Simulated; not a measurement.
# NaH2− (singlet): CAM-B3LYP, wB97M-V, HSE06, B2PLYP over a scan of the angle H2–Na1–H3, aug-cc-pVTZ

Aim: run NaH2− (singlet) with these functionals over a scan of the angle H2–Na1–H3, and hold them against the top wave-function level at the same points.

The runs use an electronic-structure code, Gaussian basis; aug-cc-pVTZ, all electrons in the functionals, frozen cores in the correlation of double hybrids and RPA.

To be run: CAM-B3LYP, wB97M-V, HSE06, B2PLYP, at 70.3°; 89.5°; 108.8°; 124.1°; 140.7°; 161.3°; 180.0°.

17 further runs of the same task are left out: 7 for a known fault of the program, 8 that didn't finish, 2 set aside as unsound or not needed. Runs told in other sessions of the task aren't counted.

**1. The geometry**

The geometry derives from a PBE0/def2-TZVPD stationary point (not a proven minimum). One angle is set to the value named; bond lengths are kept.

3 atoms, charge -1, spin multiplicity 1.

Atoms are counted from 1 here; the program's logs count them from 0.

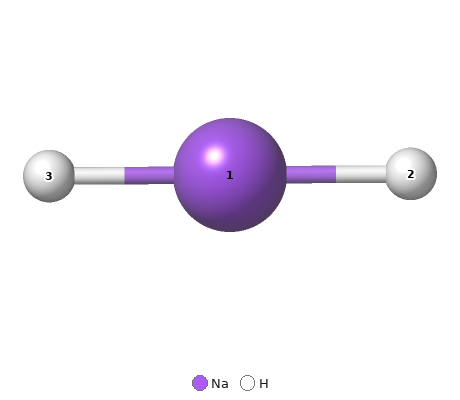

The geometry (sodium purple, hydrogen white); atoms are numbered from 1 in the order of the file.

No dispersion term is added; wB97M-V holds VV10 nonlocal correlation. HSE06 is the plane-wave form.

The geometry shown and the zero of energy belong to the point 180.0°. The yardstick, FCI, and other wave-function levels (R restricted, U unrestricted, valence and pair active spaces) come from earlier runs.

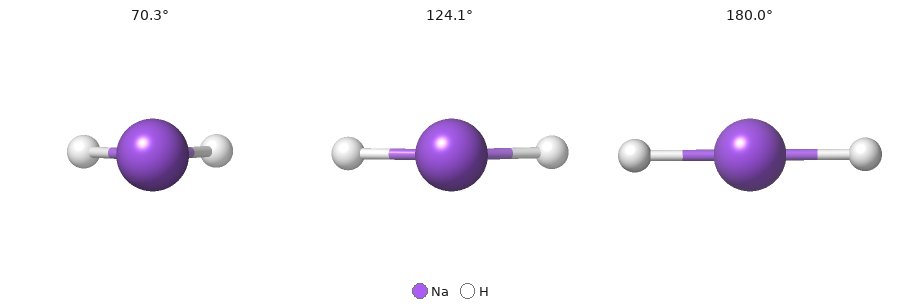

Three points of the scan; sticks are drawn by distance.

**2. CAM-B3LYP, 70.3°**

File in.yaml:

```yaml
crystal:
  periodic: [false, false, false]
  atoms:
    - {symbol: Na, position_ang: [-0.136167, 0.000000, 0.000000]}
    - {symbol: H, position_ang: [1.552897, 0.000000, -1.189297]}
    - {symbol: H, position_ang: [1.552897, 0.000000, 1.189297]}
basis:
  gaussian: {orbitals: aug-cc-pVTZ}
total_charge: -1
magnetization: {spin_polarized: true, initial_magnetization: 0}
hamiltonian: {xc: {name: CAM-B3LYP}}
```

Run with:

```sh
> dft run in.yaml --threads 1 --pin off --events-out ev --progress --plain --max-ram 2393MiB
```

Standard output, cut to the lines that bear on the results:

```text
Functional definition: CAM-B3LYP
  name "CAM-B3LYP"
  cite "Yanai, Tew & Handy, Chem. Phys. Lett. 393, 51 (2004) doi:10.1016/j.cplett.2004.06.011"
  cite "Iikura, Tsuneda, Yanai & Hirao, J. Chem. Phys. 115, 3540 (2001) doi:10.1063/1.1383587"
  cite "Becke, Phys. Rev. A 38, 3098 (1988) doi:10.1103/PhysRevA.38.3098"
  cite "Lee, Yang & Parr, Phys. Rev. B 37, 785 (1988) doi:10.1103/PhysRevB.37.785"
  cite "Vosko, Wilk & Nusair, Can. J. Phys. 58, 1200 (1980) doi:10.1139/p80-159"
[...]
  # Exact exchange under (alpha + beta erf(omega r))/r, Becke's under what is left of 1/r.
[...]
443 factors; their error is unknown
218 factors; integrals over basis functions are off by at most 1.2e-4 eV
[...]
mean field -4445.97804436 eV, -163.3866795380 hartree, gradient 7.3e-6 eV, S^2 0.000000; 5 other end points of the search recorded, 0 dependent functions left out
reference -4445.97814852 eV, -163.3866833659 hartree; 7, 7 occupied and 89, 89 virtual orbitals, 443 factors
Total energy: -4445.97814852 eV, -163.3866833659 hartree
```

Wall time 4.8 s (1 thread of AMD EPYC 7B13, shared host).

From the report: ⟨S²⟩ of the determinant 0.000 (pure singlet: 0.00).

**3. CAM-B3LYP, 89.5°**

File in.yaml:

```yaml
crystal:
  periodic: [false, false, false]
  atoms:
    - {symbol: Na, position_ang: [-0.118271, 0.000000, 0.000000]}
    - {symbol: H, position_ang: [1.348802, 0.000000, -1.454325]}
    - {symbol: H, position_ang: [1.348802, 0.000000, 1.454325]}
basis:
  gaussian: {orbitals: aug-cc-pVTZ}
total_charge: -1
hamiltonian: {xc: {name: CAM-B3LYP}}
```

Same command.

Standard output, cut to the lines that bear on the results:

```text
Functional definition: CAM-B3LYP
  name "CAM-B3LYP"
  cite "Yanai, Tew & Handy, Chem. Phys. Lett. 393, 51 (2004) doi:10.1016/j.cplett.2004.06.011"
  cite "Iikura, Tsuneda, Yanai & Hirao, J. Chem. Phys. 115, 3540 (2001) doi:10.1063/1.1383587"
  cite "Becke, Phys. Rev. A 38, 3098 (1988) doi:10.1103/PhysRevA.38.3098"
  cite "Lee, Yang & Parr, Phys. Rev. B 37, 785 (1988) doi:10.1103/PhysRevB.37.785"
[...]
  # Exact exchange under (alpha + beta erf(omega r))/r, Becke's under what is left of 1/r.
[...]
443 factors; their error is unknown
218 factors; integrals over basis functions are off by at most 8.9e-5 eV
[...]
mean field -4446.63344811 eV, -163.4107651818 hartree, gradient 2.3e-5 eV, S^2 0.000000; 0 other end points of the search recorded, 0 dependent functions left out
reference -4446.63355313 eV, -163.4107690410 hartree; 7, 7 occupied and 89, 89 virtual orbitals, 443 factors
Total energy: -4446.63355313 eV, -163.4107690410 hartree
```

Wall time 1.3 s (1 thread of AMD EPYC 7B13, shared host).

**4. CAM-B3LYP, 108.8°**

File in.yaml:

```yaml
crystal:
  periodic: [false, false, false]
  atoms:
    - {symbol: Na, position_ang: [-0.096944, 0.000000, 0.000000]}
    - {symbol: H, position_ang: [1.105582, 0.000000, -1.679671]}
    - {symbol: H, position_ang: [1.105582, 0.000000, 1.679671]}
basis:
  gaussian: {orbitals: aug-cc-pVTZ}
total_charge: -1
hamiltonian: {xc: {name: CAM-B3LYP}}
```

The command is unchanged.

Standard output, cut to the lines that bear on the results:

```text
Functional definition: CAM-B3LYP
  name "CAM-B3LYP"
  cite "Yanai, Tew & Handy, Chem. Phys. Lett. 393, 51 (2004) doi:10.1016/j.cplett.2004.06.011"
  cite "Iikura, Tsuneda, Yanai & Hirao, J. Chem. Phys. 115, 3540 (2001) doi:10.1063/1.1383587"
  cite "Becke, Phys. Rev. A 38, 3098 (1988) doi:10.1103/PhysRevA.38.3098"
  cite "Lee, Yang & Parr, Phys. Rev. B 37, 785 (1988) doi:10.1103/PhysRevB.37.785"
[...]
  # Exact exchange under (alpha + beta erf(omega r))/r, Becke's under what is left of 1/r.
[...]
443 factors; their error is unknown
218 factors; integrals over basis functions are off by at most 1.0e-4 eV
[...]
mean field -4447.08719655 eV, -163.4274401294 hartree, gradient 7.7e-5 eV, S^2 0.000000; 0 other end points of the search recorded, 0 dependent functions left out
reference -4447.08729961 eV, -163.4274439167 hartree; 7, 7 occupied and 89, 89 virtual orbitals, 443 factors
Total energy: -4447.08729961 eV, -163.4274439167 hartree
```

Wall time 1.2 s (1 thread of AMD EPYC 7B13, shared host).

**5. CAM-B3LYP, 124.1°**

File in.yaml:

```yaml
crystal:
  periodic: [false, false, false]
  atoms:
    - {symbol: Na, position_ang: [-0.078055, 0.000000, 0.000000]}
    - {symbol: H, position_ang: [0.890168, 0.000000, -1.824803]}
    - {symbol: H, position_ang: [0.890168, 0.000000, 1.824803]}
basis:
  gaussian: {orbitals: aug-cc-pVTZ}
total_charge: -1
hamiltonian: {xc: {name: CAM-B3LYP}}
```

The command is unchanged.

Standard output, cut to the lines that bear on the results:

```text
Functional definition: CAM-B3LYP
  name "CAM-B3LYP"
  cite "Yanai, Tew & Handy, Chem. Phys. Lett. 393, 51 (2004) doi:10.1016/j.cplett.2004.06.011"
  cite "Iikura, Tsuneda, Yanai & Hirao, J. Chem. Phys. 115, 3540 (2001) doi:10.1063/1.1383587"
  cite "Becke, Phys. Rev. A 38, 3098 (1988) doi:10.1103/PhysRevA.38.3098"
  cite "Lee, Yang & Parr, Phys. Rev. B 37, 785 (1988) doi:10.1103/PhysRevB.37.785"
[...]
  # Exact exchange under (alpha + beta erf(omega r))/r, Becke's under what is left of 1/r.
[...]
443 factors; their error is unknown
218 factors; integrals over basis functions are off by at most 1.2e-4 eV
[...]
mean field -4447.33896281 eV, -163.4366923687 hartree, gradient 5.1e-5 eV, S^2 0.000000; 0 other end points of the search recorded, 0 dependent functions left out
reference -4447.33906408 eV, -163.4366960902 hartree; 7, 7 occupied and 89, 89 virtual orbitals, 443 factors
Total energy: -4447.33906408 eV, -163.4366960902 hartree
```

It took 1.3 s on 1 thread of AMD EPYC 7B13, shared host.

**6. CAM-B3LYP, 140.7°**

File in.yaml:

```yaml
crystal:
  periodic: [false, false, false]
  atoms:
    - {symbol: Na, position_ang: [-0.056001, 0.000000, 0.000000]}
    - {symbol: H, position_ang: [0.638659, 0.000000, -1.945459]}
    - {symbol: H, position_ang: [0.638659, 0.000000, 1.945459]}
basis:
  gaussian: {orbitals: aug-cc-pVTZ}
total_charge: -1
hamiltonian: {xc: {name: CAM-B3LYP}}
```

Same command.

Standard output, cut to the lines that bear on the results:

```text
Functional definition: CAM-B3LYP
  name "CAM-B3LYP"
  cite "Yanai, Tew & Handy, Chem. Phys. Lett. 393, 51 (2004) doi:10.1016/j.cplett.2004.06.011"
  cite "Iikura, Tsuneda, Yanai & Hirao, J. Chem. Phys. 115, 3540 (2001) doi:10.1063/1.1383587"
  cite "Becke, Phys. Rev. A 38, 3098 (1988) doi:10.1103/PhysRevA.38.3098"
  cite "Lee, Yang & Parr, Phys. Rev. B 37, 785 (1988) doi:10.1103/PhysRevB.37.785"
[...]
  # Exact exchange under (alpha + beta erf(omega r))/r, Becke's under what is left of 1/r.
[...]
443 factors; their error is unknown
218 factors; integrals over basis functions are off by at most 1.2e-4 eV
[...]
mean field -4447.52890786 eV, -163.4436727207 hartree, gradient 2.3e-5 eV, S^2 0.000000; 0 other end points of the search recorded, 0 dependent functions left out
reference -4447.52900910 eV, -163.4436764411 hartree; 7, 7 occupied and 89, 89 virtual orbitals, 443 factors
Total energy: -4447.52900910 eV, -163.4436764411 hartree
```

Wall time 1.3 s (1 thread of AMD EPYC 7B13, shared host).

**7. CAM-B3LYP, 161.3°**

File in.yaml:

```yaml
crystal:
  periodic: [false, false, false]
  atoms:
    - {symbol: Na, position_ang: [-0.027056, 0.000000, 0.000000]}
    - {symbol: H, position_ang: [0.308557, 0.000000, -2.038315]}
    - {symbol: H, position_ang: [0.308557, 0.000000, 2.038315]}
basis:
  gaussian: {orbitals: aug-cc-pVTZ}
total_charge: -1
hamiltonian: {xc: {name: CAM-B3LYP}}
```

The command is unchanged.

Standard output, cut to the lines that bear on the results:

```text
Functional definition: CAM-B3LYP
  name "CAM-B3LYP"
  cite "Yanai, Tew & Handy, Chem. Phys. Lett. 393, 51 (2004) doi:10.1016/j.cplett.2004.06.011"
  cite "Iikura, Tsuneda, Yanai & Hirao, J. Chem. Phys. 115, 3540 (2001) doi:10.1063/1.1383587"
  cite "Becke, Phys. Rev. A 38, 3098 (1988) doi:10.1103/PhysRevA.38.3098"
  cite "Lee, Yang & Parr, Phys. Rev. B 37, 785 (1988) doi:10.1103/PhysRevB.37.785"
[...]
  # Exact exchange under (alpha + beta erf(omega r))/r, Becke's under what is left of 1/r.
[...]
443 factors; their error is unknown
218 factors; integrals over basis functions are off by at most 1.2e-4 eV
[...]
mean field -4447.66497582 eV, -163.4486731256 hartree, gradient 3.0e-5 eV, S^2 0.000000; 0 other end points of the search recorded, 0 dependent functions left out
reference -4447.66507866 eV, -163.4486769051 hartree; 7, 7 occupied and 89, 89 virtual orbitals, 443 factors
Total energy: -4447.66507866 eV, -163.4486769051 hartree
```

Run time: 1.2 s. Hardware: 1 thread of AMD EPYC 7B13, shared host.

**8. CAM-B3LYP, 180.0°**

File in.yaml:

```yaml
crystal:
  periodic: [false, false, false]
  atoms:
    - {symbol: Na, position_ang: [0.000000, 0.000000, 0.000000]}
    - {symbol: H, position_ang: [0.000000, 0.000000, -2.065760]}
    - {symbol: H, position_ang: [0.000000, 0.000000, 2.065760]}
basis:
  gaussian: {orbitals: aug-cc-pVTZ}
total_charge: -1
hamiltonian: {xc: {name: CAM-B3LYP}}
```

Launched as before.

Standard output, cut to the lines that bear on the results:

```text
Functional definition: CAM-B3LYP
  name "CAM-B3LYP"
  cite "Yanai, Tew & Handy, Chem. Phys. Lett. 393, 51 (2004) doi:10.1016/j.cplett.2004.06.011"
  cite "Iikura, Tsuneda, Yanai & Hirao, J. Chem. Phys. 115, 3540 (2001) doi:10.1063/1.1383587"
  cite "Becke, Phys. Rev. A 38, 3098 (1988) doi:10.1103/PhysRevA.38.3098"
  cite "Lee, Yang & Parr, Phys. Rev. B 37, 785 (1988) doi:10.1103/PhysRevB.37.785"
[...]
  # Exact exchange under (alpha + beta erf(omega r))/r, Becke's under what is left of 1/r.
[...]
443 factors; their error is unknown
218 factors; integrals over basis functions are off by at most 1.3e-4 eV
[...]
mean field -4447.70353639 eV, -163.4500902006 hartree, gradient 3.0e-5 eV, S^2 0.000000; 0 other end points of the search recorded, 0 dependent functions left out
reference -4447.70363955 eV, -163.4500939918 hartree; 7, 7 occupied and 89, 89 virtual orbitals, 443 factors
Total energy: -4447.70363955 eV, -163.4500939918 hartree
```

Run time: 1.2 s. Hardware: 1 thread of AMD EPYC 7B13, shared host.

**9. wB97M-V, 70.3°**

File in.yaml:

```yaml
crystal:
  periodic: [false, false, false]
  atoms:
    - {symbol: Na, position_ang: [-0.136167, 0.000000, 0.000000]}
    - {symbol: H, position_ang: [1.552897, 0.000000, -1.189297]}
    - {symbol: H, position_ang: [1.552897, 0.000000, 1.189297]}
basis:
  gaussian: {orbitals: aug-cc-pVTZ}
total_charge: -1
magnetization: {spin_polarized: true, initial_magnetization: 0}
hamiltonian: {xc: {name: wB97M-V}}
output: {forces: true, orbitals: {seedname: orbitals}}
```

Same command.

Standard output, cut to the lines that bear on the results:

```text
Functional definition: wB97M-V
  name "wB97M-V"
  cite "Mardirossian & Head-Gordon, J. Chem. Phys. 144, 214110 (2016) doi:10.1063/1.4952647"
  cite "Becke, J. Chem. Phys. 107, 8554 (1997) doi:10.1063/1.475007"
  cite "Vydrov & Van Voorhis, J. Chem. Phys. 133, 244103 (2010) doi:10.1063/1.3521275"
  # Of w^i u^j: cxij and so on, Table III.
[...]
  gx(w, u) = 1 - cx + cx01*u + cx10*w
[...]
reference -4445.46014831 eV, -163.3676472094 hartree; 7, 7 occupied and 89, 89 virtual orbitals, 443 factors
Total energy: -4445.46014831 eV, -163.3676472094 hartree
Atom 0 at    -0.136167     0.000000     0.000000 Å, force     0.910037    -0.000000     0.000000 eV/Å
Atom 1 at     1.552897     0.000000    -1.189297 Å, force    -0.455019     0.000000    -1.023328 eV/Å
Atom 2 at     1.552897     0.000000     1.189297 Å, force    -0.455019     0.000000     1.023328 eV/Å
Dipole moment:    -2.137017    -0.000000    -0.000000 e Å
```

Wall time 17 s (1 thread of AMD EPYC 7B13, shared host); peak memory 0.32 GiB.

From the report: ⟨S²⟩ of the determinant 0.000 (pure singlet: 0.00).

**10. wB97M-V, 89.5°**

File in.yaml:

```yaml
crystal:
  periodic: [false, false, false]
  atoms:
    - {symbol: Na, position_ang: [-0.118271, 0.000000, 0.000000]}
    - {symbol: H, position_ang: [1.348802, 0.000000, -1.454325]}
    - {symbol: H, position_ang: [1.348802, 0.000000, 1.454325]}
basis:
  gaussian: {orbitals: aug-cc-pVTZ}
total_charge: -1
hamiltonian: {xc: {name: wB97M-V}}
output: {forces: true, orbitals: {seedname: orbitals}}
```

The command is unchanged.

Standard output, cut to the lines that bear on the results:

```text
Functional definition: wB97M-V
  name "wB97M-V"
  cite "Mardirossian & Head-Gordon, J. Chem. Phys. 144, 214110 (2016) doi:10.1063/1.4952647"
  cite "Becke, J. Chem. Phys. 107, 8554 (1997) doi:10.1063/1.475007"
  cite "Vydrov & Van Voorhis, J. Chem. Phys. 133, 244103 (2010) doi:10.1063/1.3521275"
  # Of w^i u^j: cxij and so on, Table III.
[...]
  gx(w, u) = 1 - cx + cx01*u + cx10*w
[...]
reference -4446.10051218 eV, -163.3911801476 hartree; 7, 7 occupied and 89, 89 virtual orbitals, 443 factors
Total energy: -4446.10051218 eV, -163.3911801476 hartree
Atom 0 at    -0.118271     0.000000     0.000000 Å, force     0.871844    -0.000000    -0.000000 eV/Å
Atom 1 at     1.348802     0.000000    -1.454325 Å, force    -0.435922    -0.000000    -0.641791 eV/Å
Atom 2 at     1.348802     0.000000     1.454325 Å, force    -0.435922     0.000000     0.641791 eV/Å
Dipole moment:    -1.900946     0.000000    -0.000000 e Å
```

Run time: 4.5 s. Hardware: 1 thread of AMD EPYC 7B13, shared host.

**11. wB97M-V, 108.8°**

File in.yaml:

```yaml
crystal:
  periodic: [false, false, false]
  atoms:
    - {symbol: Na, position_ang: [-0.096944, 0.000000, 0.000000]}
    - {symbol: H, position_ang: [1.105582, 0.000000, -1.679671]}
    - {symbol: H, position_ang: [1.105582, 0.000000, 1.679671]}
basis:
  gaussian: {orbitals: aug-cc-pVTZ}
total_charge: -1
hamiltonian: {xc: {name: wB97M-V}}
output: {forces: true, orbitals: {seedname: orbitals}}
```

Same command.

Standard output, cut to the lines that bear on the results:

```text
Functional definition: wB97M-V
  name "wB97M-V"
  cite "Mardirossian & Head-Gordon, J. Chem. Phys. 144, 214110 (2016) doi:10.1063/1.4952647"
  cite "Becke, J. Chem. Phys. 107, 8554 (1997) doi:10.1063/1.475007"
  cite "Vydrov & Van Voorhis, J. Chem. Phys. 133, 244103 (2010) doi:10.1063/1.3521275"
  # Of w^i u^j: cxij and so on, Table III.
[...]
  gx(w, u) = 1 - cx + cx01*u + cx10*w
[...]
reference -4446.54112138 eV, -163.4073722367 hartree; 7, 7 occupied and 89, 89 virtual orbitals, 443 factors
Total energy: -4446.54112138 eV, -163.4073722367 hartree
Atom 0 at    -0.096944     0.000000     0.000000 Å, force     0.750073     0.000000    -0.000000 eV/Å
Atom 1 at     1.105582     0.000000    -1.679671 Å, force    -0.375037    -0.000000    -0.366722 eV/Å
Atom 2 at     1.105582     0.000000     1.679671 Å, force    -0.375037     0.000000     0.366722 eV/Å
Dipole moment:    -1.578541    -0.000000     0.000000 e Å
```

Wall time 4.8 s (1 thread of AMD EPYC 7B13, shared host).

**12. wB97M-V, 124.1°**

File in.yaml:

```yaml
crystal:
  periodic: [false, false, false]
  atoms:
    - {symbol: Na, position_ang: [-0.078055, 0.000000, 0.000000]}
    - {symbol: H, position_ang: [0.890168, 0.000000, -1.824803]}
    - {symbol: H, position_ang: [0.890168, 0.000000, 1.824803]}
basis:
  gaussian: {orbitals: aug-cc-pVTZ}
total_charge: -1
hamiltonian: {xc: {name: wB97M-V}}
output: {forces: true, orbitals: {seedname: orbitals}}
```

Launched as before.

Standard output, cut to the lines that bear on the results:

```text
Functional definition: wB97M-V
  name "wB97M-V"
  cite "Mardirossian & Head-Gordon, J. Chem. Phys. 144, 214110 (2016) doi:10.1063/1.4952647"
  cite "Becke, J. Chem. Phys. 107, 8554 (1997) doi:10.1063/1.475007"
  cite "Vydrov & Van Voorhis, J. Chem. Phys. 133, 244103 (2010) doi:10.1063/1.3521275"
  # Of w^i u^j: cxij and so on, Table III.
[...]
  gx(w, u) = 1 - cx + cx01*u + cx10*w
[...]
reference -4446.78581242 eV, -163.4163644667 hartree; 7, 7 occupied and 89, 89 virtual orbitals, 443 factors
Total energy: -4446.78581242 eV, -163.4163644667 hartree
Atom 0 at    -0.078055     0.000000     0.000000 Å, force     0.617019    -0.000000    -0.000000 eV/Å
Atom 1 at     0.890168     0.000000    -1.824803 Å, force    -0.308510     0.000000    -0.217023 eV/Å
Atom 2 at     0.890168     0.000000     1.824803 Å, force    -0.308510     0.000000     0.217023 eV/Å
Dipole moment:    -1.280284     0.000000     0.000000 e Å
```

Run time: 4.5 s. Hardware: 1 thread of AMD EPYC 7B13, shared host.

**13. wB97M-V, 140.7°**

File in.yaml:

```yaml
crystal:
  periodic: [false, false, false]
  atoms:
    - {symbol: Na, position_ang: [-0.056001, 0.000000, 0.000000]}
    - {symbol: H, position_ang: [0.638659, 0.000000, -1.945459]}
    - {symbol: H, position_ang: [0.638659, 0.000000, 1.945459]}
basis:
  gaussian: {orbitals: aug-cc-pVTZ}
total_charge: -1
hamiltonian: {xc: {name: wB97M-V}}
output: {forces: true, orbitals: {seedname: orbitals}}
```

Same command.

Standard output, cut to the lines that bear on the results:

```text
Functional definition: wB97M-V
  name "wB97M-V"
  cite "Mardirossian & Head-Gordon, J. Chem. Phys. 144, 214110 (2016) doi:10.1063/1.4952647"
  cite "Becke, J. Chem. Phys. 107, 8554 (1997) doi:10.1063/1.475007"
  cite "Vydrov & Van Voorhis, J. Chem. Phys. 133, 244103 (2010) doi:10.1063/1.3521275"
  # Of w^i u^j: cxij and so on, Table III.
[...]
  gx(w, u) = 1 - cx + cx01*u + cx10*w
[...]
reference -4446.97063898 eV, -163.4231567175 hartree; 7, 7 occupied and 89, 89 virtual orbitals, 443 factors
Total energy: -4446.97063898 eV, -163.4231567175 hartree
Atom 0 at    -0.056001     0.000000     0.000000 Å, force     0.449825     0.000000     0.000000 eV/Å
Atom 1 at     0.638659     0.000000    -1.945459 Å, force    -0.224913    -0.000000    -0.105408 eV/Å
Atom 2 at     0.638659     0.000000     1.945459 Å, force    -0.224913    -0.000000     0.105408 eV/Å
Dipole moment:    -0.923127    -0.000000     0.000000 e Å
```

Run time: 4.7 s. Hardware: 1 thread of AMD EPYC 7B13, shared host.

**14. wB97M-V, 161.3°**

File in.yaml:

```yaml
crystal:
  periodic: [false, false, false]
  atoms:
    - {symbol: Na, position_ang: [-0.027056, 0.000000, 0.000000]}
    - {symbol: H, position_ang: [0.308557, 0.000000, -2.038315]}
    - {symbol: H, position_ang: [0.308557, 0.000000, 2.038315]}
basis:
  gaussian: {orbitals: aug-cc-pVTZ}
total_charge: -1
hamiltonian: {xc: {name: wB97M-V}}
output: {orbitals: {seedname: orbitals}}
```

Same command.

Standard output, cut to the lines that bear on the results:

```text
Functional definition: wB97M-V
  name "wB97M-V"
  cite "Mardirossian & Head-Gordon, J. Chem. Phys. 144, 214110 (2016) doi:10.1063/1.4952647"
  cite "Becke, J. Chem. Phys. 107, 8554 (1997) doi:10.1063/1.475007"
  cite "Vydrov & Van Voorhis, J. Chem. Phys. 133, 244103 (2010) doi:10.1063/1.3521275"
  # Of w^i u^j: cxij and so on, Table III.
[...]
  gx(w, u) = 1 - cx + cx01*u + cx10*w
[...]
      + integral(e_c_pw_mod_opposite_spin*gos(b97_w_opposite, b97_u_opposite)) + vv10(b, c)
443 factors; their error is unknown
210 factors; integrals over basis functions are off by at most 5.7e-5 eV
[...]
mean field -4447.10317328 eV, -163.4280272633 hartree, gradient 6.2e-5 eV, S^2 0.000000; 0 other end points of the search recorded, 0 dependent functions left out
reference -4447.10323215 eV, -163.4280294267 hartree; 7, 7 occupied and 89, 89 virtual orbitals, 443 factors
Total energy: -4447.10323215 eV, -163.4280294267 hartree
```

Wall time 4.1 s (1 thread of AMD EPYC 7B13, shared host).

**15. wB97M-V, 180.0°**

File in.yaml:

```yaml
crystal:
  periodic: [false, false, false]
  atoms:
    - {symbol: Na, position_ang: [0.000000, 0.000000, 0.000000]}
    - {symbol: H, position_ang: [0.000000, 0.000000, -2.065760]}
    - {symbol: H, position_ang: [0.000000, 0.000000, 2.065760]}
basis:
  gaussian: {orbitals: aug-cc-pVTZ}
total_charge: -1
hamiltonian: {xc: {name: wB97M-V}}
output: {orbitals: {seedname: orbitals}}
```

The command is unchanged.

Standard output, cut to the lines that bear on the results:

```text
Functional definition: wB97M-V
  name "wB97M-V"
  cite "Mardirossian & Head-Gordon, J. Chem. Phys. 144, 214110 (2016) doi:10.1063/1.4952647"
  cite "Becke, J. Chem. Phys. 107, 8554 (1997) doi:10.1063/1.475007"
  cite "Vydrov & Van Voorhis, J. Chem. Phys. 133, 244103 (2010) doi:10.1063/1.3521275"
  # Of w^i u^j: cxij and so on, Table III.
[...]
  gx(w, u) = 1 - cx + cx01*u + cx10*w
[...]
      + integral(e_c_pw_mod_opposite_spin*gos(b97_w_opposite, b97_u_opposite)) + vv10(b, c)
443 factors; their error is unknown
210 factors; integrals over basis functions are off by at most 7.4e-5 eV
[...]
mean field -4447.14094297 eV, -163.4294152737 hartree, gradient 6.1e-5 eV, S^2 0.000000; 0 other end points of the search recorded, 0 dependent functions left out
reference -4447.14100150 eV, -163.4294174247 hartree; 7, 7 occupied and 89, 89 virtual orbitals, 443 factors
Total energy: -4447.14100150 eV, -163.4294174247 hartree
```

It took 4 s on 1 thread of AMD EPYC 7B13, shared host.

(Continued in part 2 of 2.)
